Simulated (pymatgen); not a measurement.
# X-ray and neutron powder patterns of VSO₅

VSO₅ in the orthorhombic space group Pnma, a = 7.376 Å, b = 6.269 Å and c = 7.082 Å. Both patterns were computed from this one structure by kinematic theory, for X-rays of 0.8266 Å and neutrons of 2.0775 Å (nuclear scattering alone). The axis d doesn’t depend on the wavelength, so lines of the same planes stand at the same place.

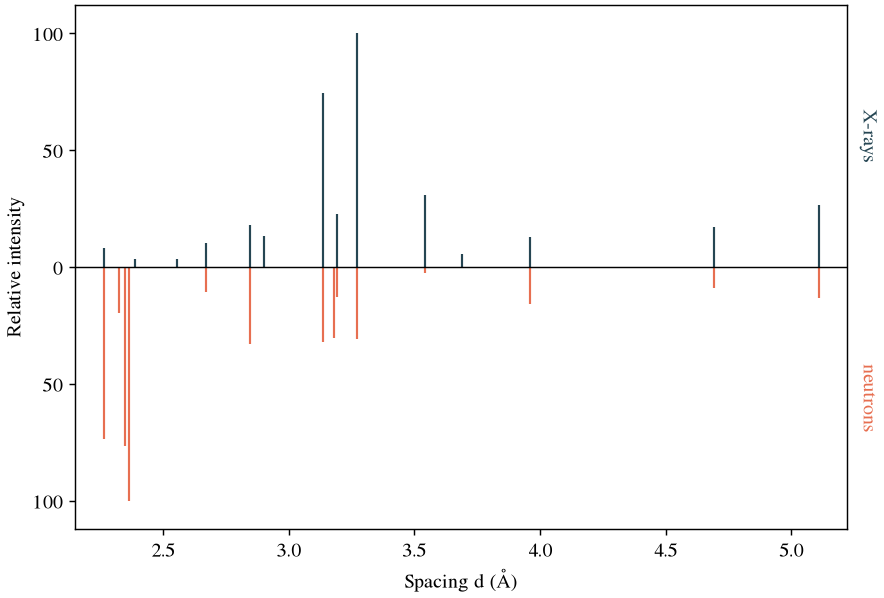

In the range that both cover, (201) (d = 3.271 Å) is the strongest line with X-rays and (212) (d = 2.365 Å) with neutrons. (221) goes from 8 % with X-rays to 73 % with neutrons. (201) goes from 100 % with X-rays to 31 % with neutrons. X-rays scatter from electrons, so V with 23 of them outweighs O with 8, and the atoms' scattering falls off towards small d. Neutrons scatter from nuclei, without such a fall-off, and with scattering lengths that have nothing to do with the number of electrons: −0.4 fm for V, 2.8 fm for S and 5.8 fm for O. The negative sign of V means a phase opposite to that of the other nuclei. Both patterns are scaled to their strongest line in the range shown; lines under about 0.5 % are missing.

Run times and hardware (pymatgen, VSO5), all on 1 thread of Arm Neoverse V2, shared host:

| run | wall time |
| --- | --- |
| X-ray powder pattern | 1.2 s |
| neutron powder pattern | 1.2 s |
